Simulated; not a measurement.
# The hydrogen interstitial H_i (8-fold void) in SiO2 (P3_221) at charge −1, part 2 of 2

Wanted: the geometry of H_i (8-fold void) at charge −1 in SiO2 (P3_221), and the states that it brings. We take a cell of 72 host atoms with 1 H put in.

Plane-wave PAW DFT, PBEsol, HSE06 and PBE0; relaxation and single points of a defect supercell at fixed charge in a uniform background.

So far. Step 2 (Relaxation, PBEsol): Among the atoms that came to bonding distance: Si11–H73 1.53 Å (from 2.48).

## 3. Geometry, HSE06

Level of this step: plane-wave PAW DFT, HSE06; relaxation of all atoms of a supercell at fixed charge in a uniform background; PAW set soft_1.

A change of functional changes the forces, most of all where a carrier localises, so the structure is relaxed again under HSE06.

The sampling is now the zone centre alone.

qm1.hrelax/input.yaml

```yaml
crystal:
  checkpoint: "../qm1.relax.run"
  host: checkpoint
total_charge: -1
basis:
  ecutwfc: 420
  xc_grid: 2
hamiltonian:
  xc: hse06
  pseudopotentials: { kind: paw, paw: { folder: soft_1 } }
kpoints:
  mp_grid: { grid: [1, 1, 1] }
scf:
  occupations: { method: fixed }
  max_iter: 60
output:
  forces: true
  charged_corrections:
    epsilon: [2.49, 2.49, 2.52]
    static_epsilon: [4.63, 4.63, 4.85]
    defect_position: [1.0, 0.17373, 0.416667]
relax:
  f_tol: 0.03
  max_steps: 40
  escape_saddle: false
checkpoint:
  read: "../qm1.relax.run"
  write: "../qm1.hrelax.run"
  compress: false
  write_wavefunctions: true
  write_every: 100000
```

On the command line:

```sh
$ dft run input.yaml --threads 8 --pin off --max-ram 18841MiB --backend cpu --events-out ev --progress --plain --runs-dir out
```

Numbers of over 12 decimals in the logs are rounded to 6 here.

What it wrote:

```text
[...]
Warning: checkpoint.read: hamiltonian.xc differs: saved pbesol, current hse06; the SCF iterates under this deck's functional from the saved state
crystal.checkpoint: the structure is that of <dir>, a `relax` run, at its step 13: its result, under pbesol at a charge of -1 e; 73 atoms read, 0 with a starting moment; this deck's functional is hse06; crystal.structure_sha256 for this input is
exact exchange: scf.exx.singularity resolves to wigner_seitz, which cuts the screened interaction at the faces of the exchange supercell's Wigner-Seitz cell, so that each pair interacts once, at the shortest of its separations (the periodic images that this [...]
[...]
davidson cushion auto → on  (no smearing: the cushion is to keep the highest requested band from converging to the state above it; pin scf.eigensolver.cushion to override)
Crystal: 73 atoms, lattice volume = 923.038 Å³
Basis set: ecut = 420 eV, 18049 PW (Γ), exchange–correlation on 144×144×150 points (8 copies of the dense FFT grid, shifted against one another)
Bands: 266, of which v1, the nominal top of the filled ones, is band 193 counted from 1 (192 counted from 0)
Symmetry: 1 space group operations
[...]
k-points: 1
[...]
iter 1 solved again at ethr=2.52e-4 eV; its pass at ethr=1.00e-1 eV (dr2=9.73e-1 eV) is discarded
[...]
SCF iter   8: F=-42585.805773 eV  HF=-42585.805773 eV  |F-HF|=1.43e-8  |Δ(HF+E_count)|=   2.39e-7  Δρ=2.18e-6  dr2=2.51e-8  ethr=2.78e-10  ⟨swp⟩=4.0  Hψ=707  notcnv=0
SCF 1 converged in 8 iterations: F = -42585.805773 eV  dr2 = 2.51e-8
[...]
Exchange kernel: α = 0.2500, screened, ω = 0.2079 Å⁻¹, Wigner–Seitz truncation, v(0) = 894.8054 eV·Å³, q-mesh 1×1×1, nearest image of the exchange supercell L = 9.90 Å, pair-density grid 45×45×54, without the augmentation charges, whose exchange is taken in [...]
Frozen-core exchange: fock
[...]
SCF iter   6: F=-42593.958348 eV  HF=-42593.958355 eV  |F-HF|=7.26e-6  |Δ(HF+E_count)|=   8.53e-5  Δρ=3.88e-5  dr2=1.61e-5  ethr=3.66e-8  ⟨swp⟩=4.0  Hψ=860  notcnv=0
SCF 2 stopped early in 6 iterations: F = -42593.958348 eV  dr2 = 1.61e-5
  Residual-converged pass: ⟨swp⟩=4.0  Hψ=813  notcnv=0  max |occ|·‖R‖ = 5.0e-6 eV (tolerance 6.7e-6 eV)  dr2=1.65e-5  dr2_onsite=5.95e-7  max |Δocc| = 0.0e0
hybrid outer 1: dexx = +1.363e-1 eV, tail = 1.62e-4 eV
SCF iter   1: F=—  HF=-42593.957270 eV  |F-HF|=—  |Δ(HF+E_count)|=         —  Δρ=3.98e-5  dr2=8.88e-6  ethr=2.10e-7  ⟨swp⟩=7.0  Hψ=735  notcnv=0
[...]
SCF iter   4: F=-42593.957271 eV  HF=-42593.957271 eV  |F-HF|=4.00e-8  |Δ(HF+E_count)|=   1.05e-7  Δρ=2.56e-6  dr2=4.64e-8  ethr=8.95e-11  ⟨swp⟩=5.0  Hψ=798  notcnv=0
SCF 3 converged in 4 iterations: F = -42593.957271 eV  dr2 = 4.64e-8
[...]
hybrid outer 2: dexx = +2.416e-6 eV, tail = 1.24e-7 eV, Δε = 1.59e-3 eV (about 4.50e-5 eV left of the loop's levels), ΔF = 2.49e-3 eV/Å (tail 5.15e-4)
relax step   1: F+E_penalty+E_count = -42593.95727132 eV  Δ(F+E_penalty+E_count) = +0.000e0 eV  max|allowed force component| = 3.467e-1 eV/Å  Δτ_max = 0.0000 Å  (18 SCF iters, accepted)
[...]
relax step   2: F+E_penalty+E_count = -42594.02604188 eV  Δ(F+E_penalty+E_count) = -6.877e-2 eV  max|allowed force component| = 1.937e-1 eV/Å  Δτ_max = 0.0256 Å  (9 SCF iters, dr2 threshold 7.51e-6 eV, accepted)
relax step   3: F+E_penalty+E_count = -42594.09846726 eV  Δ(F+E_penalty+E_count) = -7.243e-2 eV  max|allowed force component| = 8.487e-1 eV/Å  Δτ_max = 0.0387 Å  (11 SCF iters, dr2 threshold 2.35e-6 eV, accepted)
relax step   4: F+E_penalty+E_count = -42594.07977111 eV  Δ(F+E_penalty+E_count) = +1.870e-2 eV  max|allowed force component| = 3.717e-1 eV/Å  Δτ_max = 0.1583 Å  (12 SCF iters, dr2 threshold 1.00e-4 eV, rejected (line search))
relax step   5: F+E_penalty+E_count = -42594.15041119 eV  Δ(F+E_penalty+E_count) = -5.194e-2 eV  max|allowed force component| = 8.566e-2 eV/Å  Δτ_max = 0.0792 Å  (12 SCF iters, accepted)
relax step   6: F+E_penalty+E_count = -42594.15255010 eV  Δ(F+E_penalty+E_count) = -2.139e-3 eV  max|allowed force component| = 4.749e-2 eV/Å  Δτ_max = 0.0382 Å  (11 SCF iters, accepted)
[...]
relax step   7: F+E_penalty+E_count = -42594.15301608 eV  Δ(F+E_penalty+E_count) = -4.660e-4 eV  max|allowed force component| = 7.579e-3 eV/Å  Δτ_max = 0.0140 Å  (10 SCF iters, accepted)
hybrid SCF converged: 2 outer / 10 inner (+0 warm-up), last move |dexx| = 1.26e-6 eV, tail = 1.51e-7 eV
Stability not checked: this state was not tested for a lower state beside it, because the functional holds exact exchange (a hybrid, or Hartree-Fock), whose exchange loop this test does not read (fock_operator; see scf.lower_state_search)
Free energy (F): -42594.153016 eV
[...]
Internal energy: -42594.153016 eV  (E = F + TS)
E sigma→0 (E₀):  -42594.153016 eV
Fermi energy:    3.517266 eV
[...]
--- Forces (eV/Å), atoms counted from 1 ---
  atom   1  Si     0.00111530     0.00214495     0.00432960
  atom   2  Si    -0.00241902     0.00221074    -0.00072380
  [... 1 atom left out ...]
  atom   4  O     -0.00259661    -0.00078960    -0.00141698
  [... 2 atoms left out ...]
  atom   7  O      0.00053676    -0.00472161     0.00155185
  [... 3 atoms left out ...]
  atom  11  Si    -0.00461841     0.00698455     0.00758124
  [... 3 atoms left out ...]
  atom  15  O     -0.00314339     0.00047458     0.00441188
  [... 23 atoms left out ...]
  atom  39  Si    -0.00156570     0.00011048    -0.00590598
  [... 3 atoms left out ...]
  atom  43  O     -0.00010880    -0.00109017     0.00027091
  [... 1 atom left out ...]
  atom  45  O      0.00033951    -0.00029469     0.00085283
  [... 7 atoms left out ...]
  atom  53  O      0.00243172    -0.00145567    -0.00210513
  [... 5 atoms left out ...]
  atom  59  O     -0.00017166     0.00161457     0.00110737
  [... 13 atoms left out ...]
  atom  73  H      0.00395131    -0.00152282    -0.00665114
  max |Σ_I F_I| component: 6.68e-4 eV/Å
[...]
--- Band table (eV) ---
[...]
guard bands above this table: 25 of the run's 266 bands. The solve was not asked for them (output.publish_guard_bands: true or output.eigenvalues: true publishes all)
--- Relaxed structure (7 steps of the walk, 6 accepted, 0 SCFs on fresh bases) ---
  F+E_penalty+E_count = -42594.15301608 eV   max|allowed force component| = 7.579e-3 eV/Å
  atoms:
    - { symbol: Si, position: [0.001475, 0.242511, 0.164914] }
    - { symbol: Si, position: [0.263735, 0.263136, 0.002535] }
    [... 1 atom left out ...]
    - { symbol: O, position: [0.079539, 0.385883, 0.259220] }
    [... 2 atoms left out ...]
    - { symbol: O, position: [0.220195, 0.128950, 0.389024] }
    [... 3 atoms left out ...]
    - { symbol: Si, position: [0.221807, 0.257246, 0.488284] }
    [... 3 atoms left out ...]
    - { symbol: O, position: [0.140935, 0.222609, 0.630139] }
    [... 23 atoms left out ...]
    - { symbol: Si, position: [0.741684, 0.006135, 0.336045] }
    [... 3 atoms left out ...]
    - { symbol: O, position: [0.713504, 0.134239, 0.402968] }
    [... 1 atom left out ...]
    - { symbol: O, position: [0.872334, 0.084427, 0.230350] }
    [... 7 atoms left out ...]
    - { symbol: O, position: [0.913361, 0.297965, 0.581759] }
    [... 5 atoms left out ...]
    - { symbol: O, position: [0.788757, 0.918327, 0.437134] }
    [... 13 atoms left out ...]
    - { symbol: H, position: [0.063366, 0.219012, 0.437283] }
```

Wall time 4.7 min (8 threads of Arm Neoverse V2, shared host); peak memory 2.2 GiB; 36 min of CPU time.

The steps of the relaxation:

```csv
step,energy less that of the first step (eV),largest force component (eV/Å)
1,0.0000,0.3467
2,-0.0688,0.1937
3,-0.1412,0.8487
4,-0.1225,0.3717
5,-0.1931,0.0857
6,-0.1953,0.0475
7,-0.1957,0.0076
```

Relaxation step 4 was tried and not accepted.

The atoms that moved most (Å):

```
atom      dx      dy      dz  length
  O7   0.001  -0.071   0.083   0.109
 O23   0.032  -0.054  -0.048   0.079
 O25   0.021  -0.059   0.043   0.076
  O5   0.030  -0.041  -0.040   0.065
  O9  -0.020   0.047   0.030   0.059
 O72   0.010   0.044   0.035   0.057
 O54   0.005   0.041   0.038   0.056
 O42  -0.046   0.013  -0.027   0.055
```

The largest force component ends at 0.0076 eV/Å, within the tolerance of 0.03 eV/Å. The energy fell by 0.20 eV.

Neighbours of H73 at the end:

```
atom  distance (Å)
Si11         1.522
  O7         2.205
 O15         2.229
  O5         2.304
  O4         2.499
 O53         2.539
Si10         2.730
Si21         2.740
```

## 4. Single point

This run also reports how far each state near the gap is spread.

qm1.hyb/input.yaml

```yaml
crystal:
  checkpoint: "../qm1.hrelax.run"
  host: checkpoint
total_charge: -1
basis:
  ecutwfc: 420
  xc_grid: 2
hamiltonian:
  xc: hse06
  pseudopotentials: { kind: paw, paw: { folder: soft_1 } }
kpoints:
  mp_grid: { grid: [1, 1, 1] }
scf:
  occupations: { method: fixed }
  max_iter: 60
output:
  forces: true
  charged_corrections:
    epsilon: [2.49, 2.49, 2.52]
    static_epsilon: [4.63, 4.63, 4.85]
    defect_position: [1.0, 0.17373, 0.416667]
  eigenvalues: true
  eigenstates: { localisation: true }
  populations: true
checkpoint:
  read: "../qm1.hrelax.run"
  write: "../qm1.hyb.run"
  compress: false
  write_wavefunctions: false
  write_every: 100000
```

What it wrote:

```text
[...]
Crystal: 73 atoms, lattice volume = 923.038 Å³
Basis set: ecut = 420 eV, 18049 PW (Γ), exchange–correlation on 144×144×150 points (8 copies of the dense FFT grid, shifted against one another)
Bands: 266, of which v1, the nominal top of the filled ones, is band 193 counted from 1 (192 counted from 0)
Symmetry: 1 space group operations
[...]
k-points: 1
[...]
Stability of the state it starts from, as read at its close in the unpolarized treatment: not read, because the functional holds exact exchange (a hybrid, or Hartree-Fock), whose exchange loop this test does not read (fock_operator)
[...]
Frozen-core exchange: fock
[...]
SCF iter   2: F=-42594.153016 eV  HF=-42594.153016 eV  |F-HF|=2.86e-9  |Δ(HF+E_count)|=   1.03e-8  Δρ=2.59e-6  dr2=1.69e-8  ethr=1.85e-11  ⟨swp⟩=3.0  Hψ=700  notcnv=0
SCF 1 converged in 2 iterations: F = -42594.153016 eV  dr2 = 1.69e-8
[...]
[... 7 atoms left out ...]
  atom  53  O      0.00249326    -0.00140406    -0.00221054
  [... 5 atoms left out ...]
  atom  59  O     -0.00032101     0.00165882     0.00120086
  [... 13 atoms left out ...]
  atom  73  H      0.00394096    -0.00154162    -0.00663836
  max |Σ_I F_I| component: 4.36e-4 eV/Å
[...]
F Makov-Payne    = n/a  (the rows are of the electrons' constant alone; dft place-levels tells what screens the charge)
[...]
--- Band table (eV) ---
[...]
--- Löwdin populations: 73 sites ---
  site symbol       q [e]
     0     Si      2.2060
     1     Si      2.2072
  [... 1 atom left out ...]
     3      O      6.7864
[...]
6      O      6.8003
[...]
10     Si      2.4782
[...]
14      O      6.7956
[...]
38     Si      2.2053
  [... 3 atoms left out ...]
    42      O      6.7929
  [... 1 atom left out ...]
    44      O      6.7898
  [... 7 atoms left out ...]
    52      O      6.7881
  [... 5 atoms left out ...]
    58      O      6.7879
  [... 13 atoms left out ...]
    72      H      1.2784
  spilling = 0.013853 (of n_electrons = 386.000000)
[key lines of the parts left out:]
Free energy (F): -42594.153016 eV
Fermi energy:    3.517280 eV
```

Wall time 39 s (8 threads); peak memory 2.2 GiB.

States next to the filling edge at the first k-point, on the run's own zero (eigenstates.tsv). The participation number counts the atoms that a state is spread over, of 73; bands count from 0.

```csv
spin,band,energy (eV),occupation,participation,largest share on,share
both,187,0.874,2.00,30.2,O54,0.09
both,188,0.946,2.00,27.0,O51,0.10
both,189,1.286,2.00,6.3,O5,0.31
both,190,1.531,2.00,3.4,O17,0.52
both,191,1.840,2.00,3.1,O17,0.53
both,192,3.517,2.00,3.3,H73,0.51
both,193,8.834,0.00,65.3,O70,0.02
both,194,10.681,0.00,58.9,O33,0.03
both,195,10.806,0.00,51.9,O61,0.04
both,196,11.036,0.00,51.3,O52,0.04
both,197,11.086,0.00,51.9,O26,0.04
```

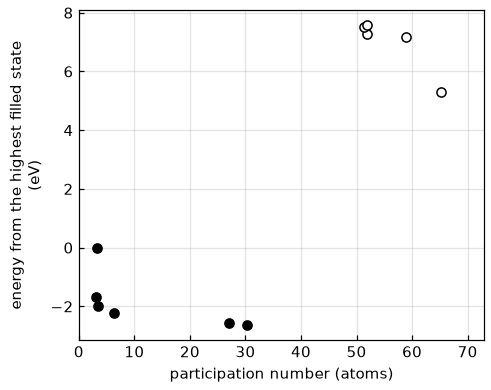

States next to the filling edge at the first k-point: energy against spread. Filled marks are occupied, open marks empty.

Under HSE06 at the zone centre alone, the highest filled state is spread over 3 of 73 atoms, and the lowest empty one, 5.32 eV above it, is spread over 65 of 73 atoms.

Valence electrons by atom (Löwdin), nearest atoms first, with the excess over far atoms of the same element, which can also hold differences between inequivalent host sites (the log counts sites from 0):

| atom | distance from the centre (Å) | electrons | excess |
| --- | --- | --- | --- |
| H73 | 0.60 | 1.278 | - |
| Si11 | 2.07 | 2.478 | 0.268 |
| O45 | 2.32 | 6.790 | -0.003 |
| O59 | 2.35 | 6.788 | -0.005 |
| Si39 | 2.41 | 2.205 | -0.005 |
| O7 | 2.45 | 6.800 | 0.007 |
| O4 | 2.51 | 6.786 | -0.007 |
| O53 | 2.56 | 6.788 | -0.005 |

## 5. Single point

The energy is taken again at one point at (¼, ¼, ¼), on the same structure.

The sampling is now one point at (¼, ¼, ¼).

qm1.hybq/input.yaml, as its differences from qm1.hyb/input.yaml of step 4:

```diff
@@ -11,3 +11,3 @@
 kpoints:
-  mp_grid: { grid: [1, 1, 1] }
+  mp_grid: { grid: [1, 1, 1], shift: [0.25, 0.25, 0.25] }
 scf:
@@ -22,7 +22,5 @@
   eigenvalues: true
-  eigenstates: { localisation: true }
-  populations: true
 checkpoint:
   read: "../qm1.hrelax.run"
-  write: "../qm1.hyb.run"
+  write: "../qm1.hybq.run"
   compress: false
```

What it wrote:

```text
[...]
Warning: kpoints.mp_grid.shift: disabling space-group detection — at a shift other than 0 and half a step a hybrid functional's run that is held to the crystal's symmetry can end above its lowest state, and by default nothing tells of it, so the full k-mesh [...]
[...]
Crystal: 73 atoms, lattice volume = 923.038 Å³
Basis set: ecut = 420 eV, 18049 PW (Γ), exchange–correlation on 144×144×150 points (8 copies of the dense FFT grid, shifted against one another)
Bands: 266, of which v1, the nominal top of the filled ones, is band 193 counted from 1 (192 counted from 0)
Symmetry: 1 space group operations
k-points: 1
[...]
SCF iter   4: F=-42585.490838 eV  HF=-42585.491402 eV  |F-HF|=5.64e-4  |Δ(HF+E_count)|=   2.44e-3  Δρ=3.09e-4  dr2=7.56e-4  ethr=1.88e-7  ⟨swp⟩=4.0  Hψ=1307  notcnv=0
SCF 1 stopped early in 4 iterations: F = -42585.490838 eV  dr2 = 7.56e-4
[...]
Frozen-core exchange: fock
[...]
E sigma→0 (E₀):  -42594.183625 eV
Fermi energy:    3.535199 eV
[...]
--- Forces (eV/Å), atoms counted from 1 ---
  atom   1  Si     0.00172683     0.00324474     0.00745437
  atom   2  Si    -0.00305196     0.00207753    -0.00025116
  [... 1 atom left out ...]
  atom   4  O      0.00887480    -0.00929548    -0.00312893
  [... 2 atoms left out ...]
  atom   7  O      0.02372044    -0.00980073    -0.01365634
  [... 3 atoms left out ...]
  atom  11  Si    -0.04890875     0.00232704    -0.01278094
  [... 3 atoms left out ...]
  atom  15  O      0.00073294     0.01754674     0.02548136
  [... 23 atoms left out ...]
  atom  39  Si     0.00329115     0.00389611    -0.00193375
  [... 3 atoms left out ...]
  atom  43  O      0.00723032     0.00297345    -0.00380678
  [... 1 atom left out ...]
  atom  45  O     -0.01515633     0.00400799    -0.00291525
  [... 7 atoms left out ...]
  atom  53  O      0.00005597    -0.00758960    -0.00062808
  [... 5 atoms left out ...]
  atom  59  O     -0.01060332    -0.00908480     0.00299493
  [... 13 atoms left out ...]
  atom  73  H      0.02277910     0.00286340     0.00229936
  max |Σ_I F_I| component: 2.89e-4 eV/Å
[...]
--- Band table (eV) ---
[...]
[key lines of the parts left out:]
Free energy (F): -42594.183625 eV
```

It took 2.3 min on 8 threads; peak memory 2.8 GiB.

Under HSE06 at one point at (¼, ¼, ¼) the largest force component on this structure is 0.05 eV/Å. Filled and empty levels lie 6.05 eV apart.

## 6. Single point on the relaxed structure, PBE0

PBE0 on the same structure is run to see how far the result rests on the functional; the sampling changes too, to the zone centre alone, so differences hold both changes.

The sampling is now the zone centre alone.

qm1.hyb2/input.yaml, as its differences from qm1.hybq/input.yaml of step 5:

```diff
@@ -8,6 +8,6 @@
 hamiltonian:
-  xc: hse06
+  xc: pbe0
   pseudopotentials: { kind: paw, paw: { folder: soft_1 } }
 kpoints:
-  mp_grid: { grid: [1, 1, 1], shift: [0.25, 0.25, 0.25] }
+  mp_grid: { grid: [1, 1, 1] }
 scf:
@@ -24,3 +24,3 @@
   read: "../qm1.hrelax.run"
-  write: "../qm1.hybq.run"
+  write: "../qm1.hyb2.run"
   compress: false
```

What it wrote:

```text
[...]
Warning: checkpoint.read: hamiltonian.xc differs: saved hse06, current pbe0; the SCF iterates under this deck's functional from the saved state
Warning: checkpoint.read: where the exact-exchange loop starts from the saved orbitals it accepts no state on its first cycle, because this run solves another Hamiltonian than the state is shown to have been converged in: a small first step does not show that [...]
[...]
Crystal: 73 atoms, lattice volume = 923.038 Å³
Basis set: ecut = 420 eV, 18049 PW (Γ), exchange–correlation on 144×144×150 points (8 copies of the dense FFT grid, shifted against one another)
Bands: 266, of which v1, the nominal top of the filled ones, is band 193 counted from 1 (192 counted from 0)
Symmetry: 1 space group operations
[...]
k-points: 1
[...]
Frozen-core exchange: fock
[...]
E sigma→0 (E₀):  -42602.614800 eV
Fermi energy:    3.111088 eV
[...]
--- Forces (eV/Å), atoms counted from 1 ---
  atom   1  Si     0.00236476     0.00188730     0.00591467
  atom   2  Si    -0.00277056     0.00227703    -0.00091260
  [... 1 atom left out ...]
  atom   4  O      0.00383565    -0.00407737    -0.00261235
  [... 2 atoms left out ...]
  atom   7  O      0.00673774    -0.01072203     0.00010127
  [... 3 atoms left out ...]
  atom  11  Si    -0.00087104     0.00885294     0.00678007
  [... 3 atoms left out ...]
  atom  15  O     -0.01164080     0.00336013     0.00325925
  [... 23 atoms left out ...]
  atom  39  Si    -0.00119309     0.00140080    -0.00491195
  [... 3 atoms left out ...]
  atom  43  O      0.00542549    -0.00020848     0.00176715
  [... 1 atom left out ...]
  atom  45  O     -0.00283253     0.00397762     0.00352725
  [... 7 atoms left out ...]
  atom  53  O      0.00191813    -0.00723439    -0.00175713
  [... 5 atoms left out ...]
  atom  59  O     -0.00348608    -0.00238868    -0.00130309
  [... 13 atoms left out ...]
  atom  73  H     -0.00131574    -0.00204756    -0.00848869
  max |Σ_I F_I| component: 4.35e-4 eV/Å
[...]
--- Band table (eV) ---
[...]
[key lines of the parts left out:]
Free energy (F): -42602.614800 eV
```

Elapsed: 51 s, on 8 threads; peak memory 2.3 GiB.

Under PBE0 at the zone centre alone the largest force component on this structure is 0.01 eV/Å. Filled and empty levels lie 6.09 eV apart, against 5.32 eV under HSE06 at the same k-points.

## 7. Outcome

- charge: −1
- total moment: none, the run has no spin polarisation
- energy gained in the first finished relaxation of this state as set up: 5.69 eV, from the start as set up
- largest displacement from the places given at the start (HSE06): 0.62 Å, counted against the far atoms
- neighbours of H73 (HSE06): Si 1.52, O 2.21, O 2.23, O 2.30, O 2.50, O 2.54 Å
- highest filled state at the first k-point: spread over 3 of 73 atoms
- lowest empty state at the first k-point: 5.32 eV above it, spread over 65 of 73 atoms

In words: At charge −1 the cell relaxes by 5.69 eV from its start (a figure that depends in part on that start) in its first finished relaxation; after the last one (HSE06) atoms stand up to 0.62 Å from the places given at the start; at the first k-point the highest filled state is spread over 3 of 73 atoms and the lowest empty one lies 5.32 eV above it. The energy fell by 5.690 eV from the randomly displaced start; against the sites as typed, H73 ends farthest off, by 0.59 Å, once the mean shift is taken out. Under HSE06, first to last step the energy falls by 0.196 eV; the largest move, 0.11 Å, is that of O7. What this leaves open: sampling at the zone centre alone can move energies of charged and open-shell states by tenths of an eV or more in cells of this size; the structures are those of HSE06.

[Logs are printed without paths, hosts, clocks, repeated set-up lines and the standing remarks that a program may print on its own settings, such as how far it seeks lower states.]

[Hosts, paths, dates, database ids (printed as entryN), source tags and the programs' standing remarks are cut or masked in the printed files.]

[A defect's name tells the site on which it was built; relaxed atoms can leave that site.]

[For some hosts the program warned that the k-mesh of the response run may be too coarse for force constants and the static dielectric constant; such warnings are not shown here.]
